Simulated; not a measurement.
**C₃H₄AlF: a spread of methods and bases**

How do the results and run time of C₃H₄AlF respond when the settings are drawn wide?

Method: the settings change from run to run; program: unnamed code, Gaussian basis.

### Step 1. The molecule

An earlier PBE0-D4 in a triple-zeta def2 set relaxation fixed the geometry.

SMILES `C=[C]1[AlH][CH]1F`, 9 atoms, charge 0, spin multiplicity 1.

Atoms are counted from 1 here; the program's logs count them from 0.

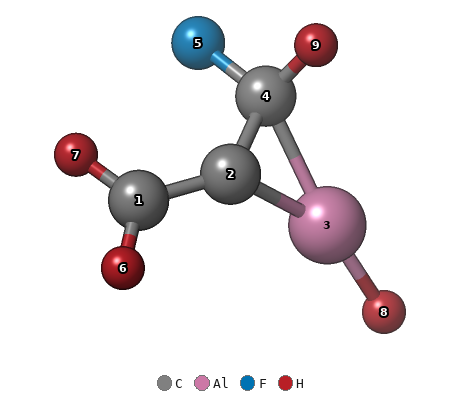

The structure; carbon grey, aluminium pink, fluorine blue, hydrogen red; atoms are numbered from 1 in the order of the file.

### Step 2. r2SCANh/x2c-TZVPPall

Set apart from the defaults: high accuracy, the search for lower states set to full.

File in.yaml:

```yaml
crystal:
  periodic: [false, false, false]
  atoms:
    - {symbol: C, position_ang: [0.616210, 0.856988, 1.130275]}
    - {symbol: C, position_ang: [0.418581, -0.182119, 0.314771]}
    - {symbol: Al, position_ang: [-1.073008, -1.268302, -0.078856]}
    - {symbol: C, position_ang: [0.164999, -0.186567, -1.152641]}
    - {symbol: F, position_ang: [0.056198, 1.016045, -1.817832]}
    - {symbol: H, position_ang: [0.585443, 0.739739, 2.208465]}
    - {symbol: H, position_ang: [0.827535, 1.856123, 0.752398]}
    - {symbol: H, position_ang: [-2.382299, -2.051617, 0.314940]}
    - {symbol: H, position_ang: [0.874941, -0.826391, -1.688719]}
basis:
  gaussian: {orbitals: x2c-TZVPPall}
hamiltonian: {xc: {name: r2SCANh}}
accuracy: high
scf: {lower_state_search: full}
```

Started as:

```console
$ dft run in.yaml --threads 2 --pin off --events-out ev --progress --plain --max-ram 4352MiB
```

Log:

```text
Functional definition: r2SCANh
  name "r2SCANh"
  cite "Bursch, Neugebauer, Ehlert & Grimme, J. Chem. Phys. 156, 134105 (2022) doi:10.1063/5.0086040"
  cite "Furness, Kaplan, Ning, Perdew & Sun, J. Phys. Chem. Lett. 11, 8208 (2020) doi:10.1021/acs.jpclett.0c02405"
  cite "Furness, Kaplan, Ning, Perdew & Sun, J. Phys. Chem. Lett. 11, 9248 (2020) doi:10.1021/acs.jpclett.0c03077"
  parent r2scan
  parameter a = 0.1
  parameter k0 = 0.174
  parameter k1 = 0.065
  parameter a1 = 4.9479
  exchange = (1 - a)*r2scan_x(k0 = k0, k1 = k1, a1 = a1) + a*exact_x
  correlation = r2scan_c
3823 factors; integrals over basis functions are off by at most 1.6e-8 eV
mean field evaluation 1: about -12490.1730 eV, gradient 6.4e1 eV
mean field evaluation 2: about -12490.2691 eV, gradient 6.4e1 eV
mean field evaluation 4: about -12499.7624 eV, gradient 1.6e1 eV
mean field evaluation 8: about -12500.8702 eV, gradient 1.4e0 eV
mean field evaluation 16: about -12500.8821 eV, gradient 8.0e-4 eV
mean field -12500.88208743 eV, -459.3989433108 hartree, gradient 2.4e-8 eV, S^2 0.000000; 0 other end points of the search recorded, 0 dependent functions left out
reference -12500.88208831 eV, -459.3989433433 hartree; 22, 22 occupied and 200, 200 virtual orbitals, 3823 factors
Total energy: -12500.88208831 eV, -459.3989433433 hartree
Relativity: scalar
```

It took 22 s on 2 threads of AMD EPYC 7B13, shared host; peak memory 1.4 GiB.

### Step 3. PBE0-DH/aug-cc-pVTZ

This run has atoms shaken by 0.03 Å.

File in.yaml:

```yaml
crystal:
  periodic: [false, false, false]
  atoms:
    - {symbol: C, position_ang: [0.629460, 0.880749, 1.133057]}
    - {symbol: C, position_ang: [0.448905, -0.224231, 0.281010]}
    - {symbol: Al, position_ang: [-1.048599, -1.333705, -0.054523]}
    - {symbol: C, position_ang: [0.132887, -0.147595, -1.116547]}
    - {symbol: F, position_ang: [0.064662, 1.023687, -1.852018]}
    - {symbol: H, position_ang: [0.526831, 0.780077, 2.233825]}
    - {symbol: H, position_ang: [0.862456, 1.835748, 0.778549]}
    - {symbol: H, position_ang: [-2.385547, -2.078600, 0.331763]}
    - {symbol: H, position_ang: [0.876421, -0.777837, -1.684835]}
basis:
  gaussian: {orbitals: aug-cc-pVTZ}
hamiltonian: {xc: {name: PBE0-DH}}
output: {forces: true}
```

Same command.

Log, shortened:

```text
Functional definition: PBE0-DH
  name "PBE0-DH"
  cite "Brémond & Adamo, J. Chem. Phys. 135, 024106 (2011) doi:10.1063/1.3604569"
  cite "Perdew, Burke & Ernzerhof, Phys. Rev. Lett. 77, 3865 (1996) doi:10.1103/PhysRevLett.77.3865"
[...]
1912 factors; integrals over basis functions are off by at most 1.2e-3 eV
[...]
mean field -12475.31049557 eV, -458.4592046429 hartree, gradient 9.2e-6 eV, S^2 0.000000; 0 other end points of the search recorded, 0 dependent functions left out
9 core orbitals not correlated: weight in the atoms' cores, before any rotation towards them, 1.000 or more for the frozen orbitals, at most 0.000 for the correlated occupied ones
reference -12475.31052768 eV, -458.4592058229 hartree; 13, 13 occupied and 304, 304 virtual orbitals, 1912 factors
second order -27.84693912 eV of doubles, -0.00000000 eV of singles
[...]
Total energy: -12478.79139507 eV, -458.5871253401 hartree
Atom 0 at     0.629460     0.880749     1.133057 Å, force    -0.816037    -3.947195    -0.007239 eV/Å
Atom 1 at     0.448905    -0.224231     0.281010 Å, force     0.194257     3.346422     3.300521 eV/Å
Atom 2 at    -1.048599    -1.333705    -0.054523 Å, force    -0.039981     0.499192    -0.142148 eV/Å
Atom 3 at     0.132887    -0.147595    -1.116547 Å, force     1.132078    -1.261852    -2.615196 eV/Å
Atom 4 at     0.064662     1.023687    -1.852018 Å, force    -0.228335    -0.025118     0.780628 eV/Å
Atom 5 at     0.526831     0.780077     2.233825 Å, force     0.299566    -0.092591    -0.973797 eV/Å
Atom 6 at     0.862456     1.835748     0.778549 Å, force     0.142124     1.309504    -0.695527 eV/Å
Atom 7 at    -2.385547    -2.078600     0.331763 Å, force     0.194796    -0.032894    -0.027649 eV/Å
Atom 8 at     0.876421    -0.777837    -1.684835 Å, force    -0.878467     0.204531     0.380407 eV/Å
Dipole moment:    -0.285200    -0.544145     0.226823 e Å
```

Run time: 41 s. Hardware: 2 threads of AMD EPYC 7B13, shared host; peak memory 1.4 GiB.

Largest force 4.704 eV/Å, dipole 3.15 D.

### Step 4. B97M-V/def2-SVP

Set apart from the defaults: multiplicity 3, atoms shaken by 0.03 Å.

File in.yaml:

```yaml
crystal:
  periodic: [false, false, false]
  atoms:
    - {symbol: C, position_ang: [0.583784, 0.812661, 1.145060]}
    - {symbol: C, position_ang: [0.413035, -0.145046, 0.297865]}
    - {symbol: Al, position_ang: [-1.074608, -1.250369, -0.112638]}
    - {symbol: C, position_ang: [0.166965, -0.183124, -1.139150]}
    - {symbol: F, position_ang: [0.109065, 1.037210, -1.824717]}
    - {symbol: H, position_ang: [0.592448, 0.794478, 2.167581]}
    - {symbol: H, position_ang: [0.795784, 1.937079, 0.781567]}
    - {symbol: H, position_ang: [-2.357445, -2.049422, 0.321348]}
    - {symbol: H, position_ang: [0.863433, -0.829262, -1.671854]}
basis:
  gaussian: {orbitals: def2-SVP}
magnetization: {spin_polarized: true, initial_magnetization: 2}
hamiltonian: {xc: {name: B97M-V}}
output: {forces: true}
```

Same command.

Log, shortened:

```text
Functional definition: B97M-V
  name "B97M-V"
  cite "Mardirossian & Head-Gordon, J. Chem. Phys. 142, 074111 (2015) doi:10.1063/1.4907719"
  cite "Becke, J. Chem. Phys. 107, 8554 (1997) doi:10.1063/1.475007"
  cite "Vydrov & Van Voorhis, J. Chem. Phys. 133, 244103 (2010) doi:10.1063/1.3521275"
  # Of w^i u^j: cxij and so on, Table III.
[...]
  gx(w, u) = cx00 + cx01*u + cx02*u^2 + (cx10 + cx11*u)*w
  gss(w, u) = css00 + css02*u^2 + css10*w + (css32*w^3 + css42*w^4)*u^2
  gos(w, u) = cos00 + cos01*u + cos03*u^3 + cos10*w + cos32*w^3*u^2
[...]
      + integral(e_c_pw_mod_opposite_spin*gos(b97_w_opposite, b97_u_opposite)) + vv10(b, c)
1047 factors; their error is unknown
[...]
mean field -12474.31766867 eV, -458.4227189275 hartree, gradient 2.7e-5 eV, S^2 2.023279; 6 other end points of the search recorded, 0 dependent functions left out
[...]
reference -12474.31772462 eV, -458.4227209837 hartree; 23, 21 occupied and 71, 73 virtual orbitals, 1047 factors
Total energy: -12474.31772462 eV, -458.4227209837 hartree
Atom 0 at     0.583784     0.812661     1.145060 Å, force     2.002965     7.474118    -0.291912 eV/Å
Atom 1 at     0.413035    -0.145046     0.297865 Å, force    -2.409839    -4.021594    -4.524312 eV/Å
Atom 2 at    -1.074608    -1.250369    -0.112638 Å, force    -1.519447    -2.766671     1.156505 eV/Å
Atom 3 at     0.166965    -0.183124    -1.139150 Å, force     3.206027     3.259294     0.783198 eV/Å
Atom 4 at     0.109065     1.037210    -1.824717 Å, force    -0.657043    -0.904343     0.301304 eV/Å
Atom 5 at     0.592448     0.794478     2.167581 Å, force    -0.538728    -0.562015     2.880816 eV/Å
Atom 6 at     0.795784     1.937079     0.781567 Å, force     0.257615    -2.368294     0.482223 eV/Å
Atom 7 at    -2.357445    -2.049422     0.321348 Å, force    -0.061257     0.239158    -0.150327 eV/Å
Atom 8 at     0.863433    -0.829262    -1.671854 Å, force    -0.280292    -0.349653    -0.637496 eV/Å
Dipole moment:     0.099230     0.095644     0.063517 e Å
```

Run time: 13 s. Hardware: 2 threads of AMD EPYC 7B13, shared host.

Largest force 7.743 eV/Å, dipole 0.73 D, ⟨S²⟩ 2.023.

### Step 5. rPW86-PBE/def2-TZVPP

This run has multiplicity 3, restricted open-shell orbitals, atoms shaken by 0.03 Å.

File in.yaml:

```yaml
crystal:
  periodic: [false, false, false]
  atoms:
    - {symbol: C, position_ang: [0.572073, 0.833472, 1.116779]}
    - {symbol: C, position_ang: [0.441821, -0.166954, 0.285459]}
    - {symbol: Al, position_ang: [-1.052465, -1.257320, -0.054742]}
    - {symbol: C, position_ang: [0.136892, -0.160570, -1.142244]}
    - {symbol: F, position_ang: [0.064397, 1.047946, -1.837250]}
    - {symbol: H, position_ang: [0.569603, 0.752100, 2.200141]}
    - {symbol: H, position_ang: [0.864749, 1.879110, 0.722117]}
    - {symbol: H, position_ang: [-2.417546, -2.041051, 0.281789]}
    - {symbol: H, position_ang: [0.903896, -0.806232, -1.714667]}
basis:
  gaussian: {orbitals: def2-TZVPP}
magnetization: {spin_polarized: false, initial_magnetization: 2}
hamiltonian: {xc: {name: rPW86-PBE}}
output: {forces: true}
```

The command is unchanged.

Log, shortened:

```text
Functional definition: rPW86-PBE
  name "rPW86-PBE"
  cite "Murray, Lee & Langreth, J. Chem. Theory Comput. 5, 2754 (2009) doi:10.1021/ct900365q"
  cite "Perdew, Burke & Ernzerhof, Phys. Rev. Lett. 77, 3865 (1996) doi:10.1103/PhysRevLett.77.3865"
  parent pbe
[...]
1201 factors; their error is unknown
[...]
mean field -12505.70347102 eV, -459.5761258899 hartree, gradient 3.2e-5 eV, S^2 2.000000; 10 other end points of the search recorded, 0 dependent functions left out
[...]
reference -12505.70358872 eV, -459.5761302151 hartree; 23, 21 occupied and 199, 201 virtual orbitals, 1201 factors
Total energy: -12505.70358872 eV, -459.5761302151 hartree
Atom 0 at     0.572073     0.833472     1.116779 Å, force     2.000494     4.897801     1.793430 eV/Å
Atom 1 at     0.441821    -0.166954     0.285459 Å, force    -2.256349    -2.014296    -2.918337 eV/Å
Atom 2 at    -1.052465    -1.257320    -0.054742 Å, force    -1.968867    -3.227710     0.815858 eV/Å
Atom 3 at     0.136892    -0.160570    -1.142244 Å, force     4.563965     0.577116    -0.409696 eV/Å
Atom 4 at     0.064397     1.047946    -1.837250 Å, force    -0.763993     0.189221    -0.028572 eV/Å
Atom 5 at     0.569603     0.752100     2.200141 Å, force    -0.430984    -0.026348     0.013796 eV/Å
Atom 6 at     0.864749     1.879110     0.722117 Å, force     0.084159    -1.439945     0.619806 eV/Å
Atom 7 at    -2.417546    -2.041051     0.281789 Å, force     0.325452     0.504351    -0.087399 eV/Å
Atom 8 at     0.903896    -0.806232    -1.714667 Å, force    -1.553878     0.539810     0.201116 eV/Å
Dipole moment:     0.092959     0.118311     0.144274 e Å
```

Wall time 28 s (2 threads of AMD EPYC 7B13, shared host); peak memory 0.56 GiB.

Largest force 5.586 eV/Å, dipole 1.00 D.

### Step 6. CCSD(T)/aug-cc-pVDZ

Options: charge +1, multiplicity 2.

File in.yaml:

```yaml
crystal:
  periodic: [false, false, false]
  atoms:
    - {symbol: C, position_ang: [0.616210, 0.856988, 1.130275]}
    - {symbol: C, position_ang: [0.418581, -0.182119, 0.314771]}
    - {symbol: Al, position_ang: [-1.073008, -1.268302, -0.078856]}
    - {symbol: C, position_ang: [0.164999, -0.186567, -1.152641]}
    - {symbol: F, position_ang: [0.056198, 1.016045, -1.817832]}
    - {symbol: H, position_ang: [0.585443, 0.739739, 2.208465]}
    - {symbol: H, position_ang: [0.827535, 1.856123, 0.752398]}
    - {symbol: H, position_ang: [-2.382299, -2.051617, 0.314940]}
    - {symbol: H, position_ang: [0.874941, -0.826391, -1.688719]}
basis:
  gaussian: {orbitals: aug-cc-pVDZ}
total_charge: 1
magnetization: {spin_polarized: true, initial_magnetization: 1}
hamiltonian: {xc: {name: HF}}
correlation: {method: ccsd_t}
```

Same command.

Log, shortened:

```text
Functional definition: HF
  name "HF"
  cite "Fock, Z. Phys. 61, 126 (1930) doi:10.1007/BF01340294"
  parent pbe
[...]
1534 factors; integrals over basis functions are off by at most 5.9e-4 eV
[...]
mean field -12433.34726584 eV, -456.9170843942 hartree, gradient 3.9e-6 eV, S^2 0.895642; 7 other end points of the search recorded, 0 dependent functions left out
determinant -12433.34726584 eV, -456.9170843942 hartree, with singles and doubles -12451.86216579 eV, -457.5974944174 hartree
determinant -12432.45583721 eV, -456.8843249962 hartree, with singles and doubles -12451.03246709 eV, -457.5670035526 hartree
determinant -12430.74608997 eV, -456.8214929439 hartree, with singles and doubles -12449.64417641 eV, -457.5159848110 hartree
9 core orbitals not correlated: weight in the atoms' cores, before any rotation towards them, 1.000 or more for the frozen orbitals, at most 0.000 for the correlated occupied ones
reference -12433.34726584 eV, -456.9170843942 hartree; 13, 12 occupied and 133, 134 virtual orbitals, 1534 factors
second order -17.25766835 eV of doubles, -0.00000000 eV of singles
cycle   1  -18.45471551 eV  change   -5.8e-1 eV  update   3.1e-2
[...]
cycle  15  -18.50381307 eV  change   -1.2e-5 eV  update   2.2e-5
perturbative correction -0.71919401 eV, -0.0264298925 hartree
Total energy: -12452.57027293 eV, -457.6235168747 hartree
```

It took 2.3 min on 2 threads of AMD EPYC 7B13, shared host; peak memory 3.2 GiB.

⟨S²⟩ 0.896, T1 0.030. The spin excess of 0.15 shows a contaminated determinant.

(Continued in part 2 of 2.)
